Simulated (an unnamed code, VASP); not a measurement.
# GaN: VASP beside the unnamed code

Wanted: the spread between two codes on one cell, functional and k mesh. Valence electrons are named where the data sets of a main pair hold unlike numbers.

Program: the unnamed code. Level of theory: plane waves, with VASP 6.6.1 beside it; band structure at LDA, band structure at PBE and band structure at r2SCAN. Results are calculated unless marked as measured.

The database entry behind the starting cell differs from later determinations by our own check (about 0.3 % short, ideal inner coordinate), so it need not match the best structure at ambient conditions.

### 1. The starting structure

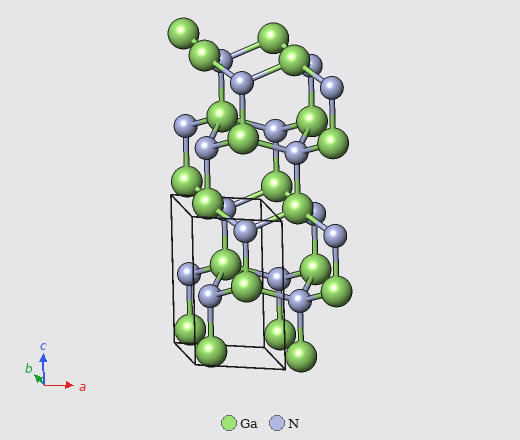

The starting structure, seen slightly off an axis (gallium green, nitrogen light blue). 2×2×2 cells are drawn. Some periodic images of atoms are drawn too.

### 2. VASP: band structure, LDA

Levels along a path test the potential and the projectors away from the mesh points.

Lines of VASP's logs that name or quote its potential files are left out.

The input, INCAR:

```
SYSTEM = GaN
PREC = Accurate
ENCUT = 520
EDIFF = 1E-06
NELM = 100
ISMEAR = 0
SIGMA = 0.02
LREAL = .FALSE.
ALGO = Normal
GGA = CA
NBANDS = 32
LORBIT = 11
LWAVE = .FALSE.
LCHARG = .FALSE.
KPAR = 8
```

The input, POSCAR:

```
GaN
1.0
    3.1800000000      0.0000000000      0.0000000000
   -1.5900000000      2.7539607840      0.0000000000
    0.0000000000      0.0000000000      5.1660000000
Ga N
2 2
Direct
    0.3333333333      0.6666666667      0.0000000000
    0.6666666667      0.3333333333      0.5000000000
    0.3333333333      0.6666666667      0.3750000000
    0.6666666667      0.3333333333      0.8750000000
```

The input, KPOINTS:

```
Automatic mesh
0
Gamma
5 5 3
0 0 0
```

The input, KPOINTS_OPT:

```
Line mode
16
Line-mode
Reciprocal
  0.00000000   0.00000000   0.00000000 GAMMA
  0.50000000   0.00000000   0.00000000 M

  0.50000000   0.00000000   0.00000000 M
  0.33333333   0.33333333   0.00000000 K

  0.33333333   0.33333333   0.00000000 K
  0.00000000   0.00000000   0.00000000 GAMMA

  0.00000000   0.00000000   0.00000000 GAMMA
  0.00000000   0.00000000   0.50000000 A

  0.00000000   0.00000000   0.50000000 A
  0.50000000   0.00000000   0.50000000 L

  0.50000000   0.00000000   0.50000000 L
  0.33333333   0.33333333   0.50000000 H

  0.33333333   0.33333333   0.50000000 H
  0.00000000   0.00000000   0.50000000 A

  0.50000000   0.00000000   0.50000000 L
  0.50000000   0.00000000   0.00000000 M

  0.33333333   0.33333333   0.00000000 K
  0.33333333   0.33333333   0.50000000 H
```

PAW data sets: Ga_d and N (PBE family, release 64).

Launch:

```
mpirun -np 8 vasp_std
```

Numbers of over 12 decimals in the logs are rounded to 6 here.

Log:

```text
[banner, memory and clock lines left out]
running    8 mpi-ranks, on    1 nodes
 distrk:  each k-point on    1 cores,    8 groups
 distr:  one band on    1 cores,    1 groups

 POSCAR found type information on POSCAR GaN
 POSCAR found :  2 types and       4 ions
|                                                                             |
|           W    W    AA    RRRRR   N    N  II  N    N   GGGG   !!!           |
|           W    W   A  A   R    R  NN   N  II  NN   N  G    G  !!!           |
|           W    W  A    A  R    R  N N  N  II  N N  N  G       !!!           |
|           W WW W  AAAAAA  RRRRR   N  N N  II  N  N N  G  GGG   !            |
|           WW  WW  A    A  R   R   N   NN  II  N   NN  G    G                |
|           W    W  A    A  R    R  N    N  II  N    N   GGGG   !!!           |
|                                                                             |
|     For optimal performance we recommend to set                             |
|       NCORE = 2 up to number-of-cores-per-socket                            |
|     NCORE specifies how many cores store one orbital (NPAR=cpu/NCORE).      |
|     This setting can greatly improve the performance of VASP for DFT.       |
|     The default, NCORE=1 might be grossly inefficient on modern             |
|     multi-core architectures or massively parallel machines. Do your        |
|     Unfortunately you need to use the default for GW and RPA                |
|     calculations (for HF NCORE is supported but not extensively tested      |
|     yet).                                                                   |
|                                                                             |

|                                                                             |
|               ----> ADVICE to this user running VASP <----                  |
|                                                                             |
|     You enforced a specific xc type in the INCAR file but a different       |
|     [... a line on the potential file left out ...]
|     I HOPE YOU KNOW WHAT YOU ARE DOING!                                     |
|                                                                             |

 LDA part: xc-table for (Slater(with rela. corr.)+CA(PZ))
 , standard interpolation
 POSCAR, INCAR and KPOINTS ok, starting setup
 FFT: planning ... GRIDC
 FFT: planning ... GRID_SOFT
 FFT: planning ... GRID
 WAVECAR not read
 entering main loop
       N       E                     dE             d eps       ncg     rms          rms(c)
DAV:   1     0.293517012655E+03    0.29352E+03   -0.16292E+04   808   0.212E+03
DAV:   2     0.103898539632E+02   -0.28313E+03   -0.25850E+03   648   0.499E+02
DAV:   3    -0.305438410174E+02   -0.40934E+02   -0.40326E+02   752   0.129E+02
DAV:   4    -0.317919623007E+02   -0.12481E+01   -0.12469E+01   752   0.255E+01
DAV:   5    -0.318134707313E+02   -0.21508E-01   -0.21507E-01   752   0.334E+00    0.104E+01
DAV:   6    -0.280350233321E+02    0.37784E+01   -0.62496E+00  1080   0.416E+01    0.321E+00
DAV:   7    -0.280467526027E+02   -0.11729E-01   -0.10112E+00   672   0.666E+00    0.258E+00
DAV:   8    -0.280096717169E+02    0.37081E-01   -0.19502E-01   968   0.328E+00    0.147E+00
DAV:   9    -0.279876289416E+02    0.22043E-01   -0.39087E-02  1000   0.267E+00    0.453E-01
DAV:  10    -0.279880939511E+02   -0.46501E-03   -0.69772E-03   728   0.479E-01    0.159E-01
DAV:  11    -0.279880086591E+02    0.85292E-04   -0.54727E-04  1008   0.433E-01    0.977E-02
DAV:  12    -0.279879986295E+02    0.10030E-04   -0.71568E-05   720   0.547E-02    0.779E-02
DAV:  13    -0.279879989252E+02   -0.29568E-06   -0.80893E-05   784   0.499E-02    0.717E-02
DAV:  14    -0.279879902119E+02    0.87132E-05   -0.14965E-05   832   0.291E-02    0.110E-02
DAV:  15    -0.279879901658E+02    0.46102E-07   -0.17327E-06   640   0.672E-03
   1 F= -.27987990E+02 E0= -.27987990E+02  d E =-.526683E-11
 Start KPOINTS_OPT (optional k-point list driver)
k-point batch [1-10\144]
       N       E                     dE             ncg
DAV:   1     0.144490216936E+04   -0.21717E+04      824
DAV:   2    -0.127732914700E+04   -0.27222E+04      664
DAV:   3    -0.165214915097E+04   -0.37482E+03      744
DAV:   4    -0.166391979031E+04   -0.11771E+02      712
DAV:   5    -0.166411722753E+04   -0.19744E+00      800
DAV:   6    -0.166412444323E+04   -0.72157E-02      832
DAV:   7    -0.166412468378E+04   -0.24056E-03      864
DAV:   8    -0.166412468593E+04   -0.21456E-05      640
DAV:   9    -0.166412468599E+04   -0.59281E-07      496
[...]
k-point batch [141-144\144]
       N       E                     dE             ncg
DAV:   1     0.988757236967E+04   -0.55280E+04      288
DAV:   2     0.871343498602E+04   -0.11741E+04      264
DAV:   3     0.854589130952E+04   -0.16754E+03      304
DAV:   4     0.854009005853E+04   -0.58013E+01      288
DAV:   5     0.854000692804E+04   -0.83130E-01      312
DAV:   6     0.854000358530E+04   -0.33427E-02      360
DAV:   7     0.854000354477E+04   -0.40528E-04      320
DAV:   8     0.854000354452E+04   -0.24868E-06      264
```

OUTCAR, selected parts (step 2):

```text
ion  position               nearest neighbor table
   1  0.333  0.667  0.000-   3 1.94   4 1.95   4 1.95   4 1.95
   2  0.667  0.333  0.500-   4 1.94   3 1.95   3 1.95   3 1.95
   3  0.333  0.667  0.375-   1 1.94   2 1.95   2 1.95   2 1.95
   4  0.667  0.333  0.875-   2 1.94   1 1.95   1 1.95   1 1.95

  LATTYP: Found a hexagonal cell.
 ALAT       =     3.1800000000
 C/A-ratio  =     1.6245283019

 Subroutine GETGRP returns: Found 12 space group operations
 (whereof  6 operations were pure point group operations)

The static configuration has the point symmetry C_3v.
 The point group associated with its full space group is C_6v.

 Found     10 irreducible k-points:

   k-points           NKPTS =     10   k-points in BZ     NKDIM =     10   number of bands    NBANDS=     32

   dimension x,y,z NGX =    24 NGY =   24 NGZ =   40
   dimension x,y,z NGXF=    48 NGYF=   48 NGZF=   80

   ENCUT  =  520.0 eV  38.22 Ry    6.18 a.u.   5.91  5.91  9.61*2*pi/ulx,y,z

   NELECT =      36.0000    total number of electrons

 k-points in reciprocal lattice and weights: Automatic mesh
   0.00000000  0.00000000  0.00000000       0.013
   0.20000000  0.00000000  0.00000000       0.080
   0.40000000  0.00000000  0.00000000       0.080
   0.20000000  0.20000000  0.00000000       0.080
   0.40000000  0.20000000  0.00000000       0.080
   0.00000000  0.00000000  0.33333333       0.027
   0.20000000  0.00000000  0.33333333       0.160
   0.40000000  0.00000000  0.33333333       0.160
   0.20000000  0.20000000  0.33333333       0.160
   0.40000000  0.20000000  0.33333333       0.160

 average (electrostatic) potential at core
       1 -63.0847       2 -63.0847       3 -61.9878       4 -61.9878

 E-fermi :   5.1863

 k-point     1 :       0.0000    0.0000    0.0000
  band No.  band energies     occupation
    ...
     14       4.0228      2.00000
     15       4.0228      2.00000
     16       5.0369      2.00000
     17       5.1018      2.00000
     18       5.1018      2.00000
     19       7.0776      0.00000
     20       9.2984      0.00000
     21      14.1879      0.00000
     22      14.8357      0.00000
     23      14.8357      0.00000
    ...

 k-point     2 :       0.2000    0.0000    0.0000
  band No.  band energies     occupation
    ...
     14       1.7866      2.00000
     15       2.9267      2.00000
     16       3.3236      2.00000
     17       4.6008      2.00000
     18       4.7610      2.00000
     19       8.9138      0.00000
     20      10.8099      0.00000
     21      12.7641      0.00000
     22      13.7209      0.00000
     23      15.2610      0.00000
    ...

 k-point     3 :       0.4000    0.0000    0.0000
  band No.  band energies     occupation
    ...
     14       0.0104      2.00000
     15       0.6349      2.00000
     16       2.4168      2.00000
     17       3.2505      2.00000
     18       4.1916      2.00000
     19      10.0314      0.00000
     20      10.6546      0.00000
     21      11.2640      0.00000
     22      13.5141      0.00000
     23      15.3789      0.00000
    ...

  Total       -1.2728781     -1.2728781     -0.7007890      0.0000000     -0.0000000      0.0000000
  in kB      -45.0773236    -45.0773236    -24.8175318      0.0000000     -0.0000000      0.0000000
  external PRESSURE =     -38.3240597 kB  Pullay stress =       0.0000000 kB

  energy-cutoff  :      520.00
  volume of cell :       45.24
      direct lattice vectors                 reciprocal lattice vectors
     3.180000000  0.000000000  0.000000000     0.314465409  0.181556688  0.000000000
    -1.590000000  2.753960784  0.000000000     0.000000000  0.363113377  0.000000000
     0.000000000  0.000000000  5.166000000     0.000000000  0.000000000  0.193573364

 POSITION                                       TOTAL-FORCE (eV/Angst)
 -----------------------------------------------------------------------------------
     -0.00000      1.83597      0.00000        -0.000000      0.000000     -0.125718
      1.59000      0.91799      2.58300         0.000000      0.000000     -0.125718
     -0.00000      1.83597      1.93725         0.000000     -0.000000      0.125718
      1.59000      0.91799      4.52025        -0.000000      0.000000      0.125718
 -----------------------------------------------------------------------------------
    total drift:                               -0.000001     -0.000001      0.000381

  FREE ENERGIE OF THE ION-ELECTRON SYSTEM (eV)
  ---------------------------------------------------
  free  energy   TOTEN  =       -27.9879901658 eV

  energy  without entropy=      -27.9879901658  energy(sigma->0) =      -27.98799017

 total charge
# of ion       s       p       d       tot
------------------------------------------
    1        0.792   0.909  10.186  11.888
    2        0.792   0.909  10.186  11.888
    3        1.204   2.520   0.000   3.725
    4        1.204   2.520   0.000   3.725
--------------------------------------------------
tot          3.993   6.859  20.373  31.225

[... 3 further parts left out ...]
```

Spin-orbit coupling is off here; it would split degenerate levels. The PAW data sets were made with PBE, though LDA sets exist; pressures can shift by 1 GPa and more with it. At this level the cell is under a tension of 3.8 GPa, so at these settings it is away from equilibrium.

### 3. The unnamed code: band structure, LDA

The unnamed code runs on its default PAW (the set named soft_2) files.

The same cell, functional (in two slightly different forms), mesh and smearing now go to the unnamed code, which takes its cutoff from its data sets.

The input, input.yaml:

```yaml
crystal:
  lattice:
    - [3.18, 0.0, 0.0]
    - [-1.59, 2.753960784, 0.0]
    - [0.0, 0.0, 5.166]
  atoms:
    - { symbol: Ga, position: [0.3333333333, 0.6666666667, 0.0] }
    - { symbol: Ga, position: [0.6666666667, 0.3333333333, 0.5] }
    - { symbol: "N", position: [0.3333333333, 0.6666666667, 0.375] }
    - { symbol: "N", position: [0.6666666667, 0.3333333333, 0.875] }
hamiltonian:
  xc: lda
  pseudopotentials: { kind: paw }
kpoints:
  mp_grid: { grid: [5, 5, 3] }
  band_path:
    path:
      - [0.0, 0.0, 0.0]
      - [0.13333, 0.0, 0.0]
      - [0.3, 0.0, 0.0]
      - [0.46667, 0.0, 0.0]
      - [0.46667, 0.06667, 0.0]
      - [0.41111, 0.17778, 0.0]
      - [0.35556, 0.28889, 0.0]
      - [0.28889, 0.28889, 0.0]
      - [0.17778, 0.17778, 0.0]
      - [0.06667, 0.06667, 0.0]
      - [0.0, 0.0, 0.03333]
      - [0.0, 0.0, 0.2]
      - [0.0, 0.0, 0.36667]
      - [0.0, 0.0, 0.5]
      - [0.16667, 0.0, 0.5]
      - [0.3, 0.0, 0.5]
      - [0.46667, 0.0, 0.5]
      - [0.46667, 0.06667, 0.5]
      - [0.41111, 0.17778, 0.5]
      - [0.35556, 0.28889, 0.5]
      - [0.28889, 0.28889, 0.5]
      - [0.17778, 0.17778, 0.5]
      - [0.06667, 0.06667, 0.5]
      - [0.5, 0.0, 0.46667]
      - [0.5, 0.0, 0.3]
      - [0.5, 0.0, 0.13333]
      - [0.33333, 0.33333, 0.0]
      - [0.33333, 0.33333, 0.16667]
      - [0.33333, 0.33333, 0.33333]
      - [0.33333, 0.33333, 0.5]
    npoints: 1
scf:
  occupations: { method: gaussian, width: 0.02 }
  n_extra_bands: 8
output:
  forces: true
  stress: true
  eigenvalues: true
```

Launch:

```
dft run input.yaml --threads 2 --pin off --max-ram 4608MiB --backend cpu --events-out ev --progress --plain --runs-dir out
```

Log:

```text
scf.n_extra_bands = 8 over 18 filled bands (N_el = 36.0): the run solves 26 bands
Engine: dft, aarch64-unknown-linux-gnu
Pseudopotentials: kind: paw
Pseudopotential: Ga, paw, valence charge 13, recommended cutoff 420 eV (normal), Ga.paw
Pseudopotential: N, paw, valence charge 5, recommended cutoff 420 eV (normal), N.paw
Functional definition: SPW92
  exchange = slater_x
  correlation = pw_c
Crystal: 4 atoms, lattice volume = 45.242 Å³
Basis set: ecut = 420 eV, 881 PW (Γ)
Bands: 26, of which v1, the nominal top of the filled ones, is band 18 counted from 1 (17 counted from 0)
Symmetry: 12 space group operations
Space group: P63mc (ITA 186), of the structure as read, at distance tolerance 3.6e-5 Å
k-points: 10 of 75 (time reversal used)
Non-local potential: Ga, projectors of the file, l = 0: 2, l = 1: 2, l = 2: 3, l = 3: 1
Non-local potential: N, projectors of the file, l = 0: 2, l = 1: 2, l = 2: 1
PAW form: soft (Blöchl's): semilocal exchange-correlation on the pseudo side does not see the compensation charge
PAW frozen core: Ga, regenerated for the run's functional, and the local potential with it (the file was generated under x = pbe(κ = 0.804, μ = 0.219515), c = pbe(β = 0.066725))
PAW frozen core: N, regenerated for the run's functional, and the local potential with it (the file was generated under x = pbe(κ = 0.804, μ = 0.219515), c = pbe(β = 0.066725))
PAW one-centre angular grid: Ga, 590 points (default); XC on 64 Gauss nodes
PAW one-centre angular grid: N, 110 points (default); XC on 64 Gauss nodes
Initial density: superposition of atomic densities (neutral atoms: chi_scale 0, normalization atom), corrected by the library's trained network
Initial wavefunctions: pseudopotential atomic-orbital guess
Functional: x = slater, c = lda
SCF iter   1: F=—  HF=-8164.174957 eV  |F-HF|=—  |Δ(HF+E_count)|=         —  Δρ=1.30e-2  dr2=7.25e-2  ethr=1.77e-3  ⟨swp⟩=5.2  Hψ=1067  notcnv=0
preconditioner: auto → Resta (q_TF=auto, 2.626 Å⁻¹)  ε∞=4.1  [insulator: Δε(μ)=1.867 eV  Ē_g=18.741 eV  σ=0.020 eV  W_gap=1.00  n_scr=22 (ndim 8)  ℏωp=33.1 eV  f_vac=0.008  D(μ)=0.00/eV (n_scr^D=0)  ε∞_Penn≈4.1]
SCF iter   2: F=—  HF=-8164.158721 eV  |F-HF|=—  |Δ(HF+E_count)|=   1.62e-2  Δρ=6.08e-3  dr2=1.82e-2  ethr=2.01e-4  ⟨swp⟩=2.0  Hψ=388  notcnv=0  defer=26
SCF iter   3: F=—  HF=-8164.154104 eV  |F-HF|=—  |Δ(HF+E_count)|=   4.62e-3  Δρ=1.67e-3  dr2=5.22e-4  ethr=5.06e-5  ⟨swp⟩=2.6  Hψ=396  notcnv=0  defer=29
SCF iter   4: F=—  HF=-8164.153498 eV  |F-HF|=—  |Δ(HF+E_count)|=   6.06e-4  Δρ=5.66e-4  dr2=6.92e-5  ethr=1.45e-6  ⟨swp⟩=2.0  Hψ=446  notcnv=0  defer=29
SCF iter   5: F=—  HF=-8164.153481 eV  |F-HF|=—  |Δ(HF+E_count)|=   1.73e-5  Δρ=5.30e-5  dr2=1.26e-6  ethr=1.92e-7  ⟨swp⟩=2.0  Hψ=411  notcnv=0  defer=29
SCF iter   6: F=-8164.153481 eV  HF=-8164.153481 eV  |F-HF|=6.29e-9  |Δ(HF+E_count)|=   5.36e-8  Δρ=1.47e-5  dr2=8.43e-8  ethr=2.78e-10  ⟨swp⟩=7.6  Hψ=1110  notcnv=0
SCF 1 converged in 6 iterations: F = -8164.153481 eV  dr2 = 8.43e-8
  greatest PAW one-centre occupation: 0.996 electrons in one spin orbital (limit 2), on the Ga atom at site 1 (counted from 0), in its partial waves of l = 2
NSCF: frozen V_eff on 30 k-points
SCF converged after 6 iterations
Free energy (F): -8164.153481 eV
Harris-Foulkes:  -8164.153481 eV  (|F-HF|=6.29e-9)
Internal energy: -8164.153481 eV  (E = F + TS)
E sigma→0 (E₀):  -8164.153481 eV
Fermi energy:    10.475106 eV
--- Per-component energies (eV) ---
  E_band       = -20.217114
  E_kinetic    = 494.226322
  E_local      = -3895.814562  (includes V_loc(G=0)·N_el)
  E_nonlocal   = 955.277962
  E_hartree    = 1788.430706
  E_xc         = -255.685866
  E_vxc        = -268.436322  (∫ρ·V_xc dr)
  E_paw        = -4070.378385  (= ΣΔE_a)
  E_vpaw       = -882.338700  (= ΣTr[D̂ρ^β])
  E_aug_tail   = 0.000021  (compensation charges beyond the density's cutoff)
  E_ewald      = -3183.826728
  E_core_change = 3.617048  (= ΣΔE_core)
  E_smearing   = -0.000000  (= −TS)
  E_closure    = -0.000000  (closes the sum)
  Σ components = -8164.153481   (vs F -8164.153481, Δ=0.00e0)
--- Forces (eV/Å), atoms counted from 1 ---
  atom   1  Ga     0.00000000     0.00000000    -0.12449365
  atom   2  Ga    -0.00000000    -0.00000000    -0.12449365
  atom   3  N      0.00000000     0.00000000     0.12449119
  atom   4  N     -0.00000000    -0.00000000     0.12449119
  max |Σ_I F_I| component: 4.93e-6 eV/Å
--- Stress (GPa, compression-positive) ---
       -5.163047       0.000000      -0.000000
        0.000000      -5.163047       0.000000
       -0.000000       0.000000      -3.193235
  P = ⅓ Tr σ = -4.5064 GPa (-45.064 kbar)
--- Band table (eV; the first three rows and the last of 10) ---
  k-point 0: bands = [... 14 lower, 8.4159, 9.4274, 9.4911, 9.4911, 11.4590, 13.6791, 18.5871, 19.2216, ... 4 higher]
  k-point 1: bands = [... 14 lower, 8.6735, 8.6735, 9.2111, 9.2111, 13.0892, 13.8377, 17.9964, 18.4189, ... 4 higher]
  k-point 2: bands = [... 14 lower, 7.3093, 7.7179, 8.9918, 9.1516, 13.3021, 15.1926, 17.1598, 18.1093, ... 4 higher]
  k-point 9: bands = [... 14 lower, 5.3679, 6.5222, 7.2035, 7.8966, 14.7623, 15.9146, 16.9995, 17.2085, ... 4 higher]
```

Run time: 1.7 s. Hardware: 2 threads of Arm Neoverse V2, shared host; peak memory 0.29 GiB.

Reading the cycles: dr2 is the Hartree energy of the density residual (eV), the measure of convergence; HF is the Harris–Foulkes estimate of the energy, which meets the free energy F at convergence.

[end of part 1 of 3]

[Lines on the potential files, build, host, timing and source positions are cut from VASP's logs without a mark.]

[Logs are printed without paths, hosts, clocks, repeated set-up lines and the standing remarks that a program may print on its own settings, such as how far it seeks lower states.]

[Hosts, paths, dates, database ids (printed as entryN), source tags and the programs' standing remarks are cut or masked in the printed files.]
